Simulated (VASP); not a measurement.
# PbO: electron bands under strain

PbO (space group P4/nmm, No. 129), with a = 3.990 Å and c = 5.010 Å. Computed with LDA in VASP (8 × 8 × 6 k-points). Changes of the cell edges count from the unstrained cell. Each panel has its zero at its own valence-band top.

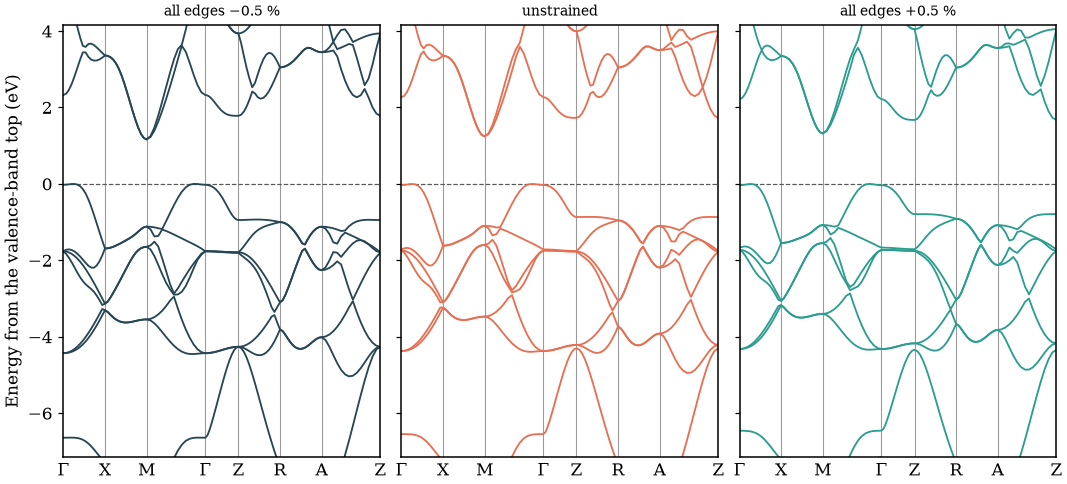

| cell | gap on the path (eV) | smallest vertical gap (eV) | valence top | conduction bottom |
| --- | --- | --- | --- | --- |
| all edges −0.5 % | 1.16 | 2.22 | between Γ and M (about 20 % of the way from Γ) | M |
| unstrained | 1.24 | 2.17 | between Γ and M (about 20 % of the way from Γ) | M |
| all edges +0.5 % | 1.32 | 2.11 | between Γ and M (about 20 % of the way from Γ) | M |

The gap on this path is largest at all edges +0.5 %, 1.32 eV, and smallest at all edges −0.5 %, 1.16 eV. LDA as a rule gives too small a gap, so the measured one is probably larger. The run leaves out spin–orbit coupling, which for Pb splits and shifts bands noticeably.

Measured cost of the runs behind these results (VASP, SCF and bands, LDA, PbO, 4 atoms, k-mesh 8×8×6, cutoff 520 eV): 3 runs, 1.9 to 2.2 min each, on 4 MPI ranks of AMD EPYC 7R43 (Zen 3), shared host.
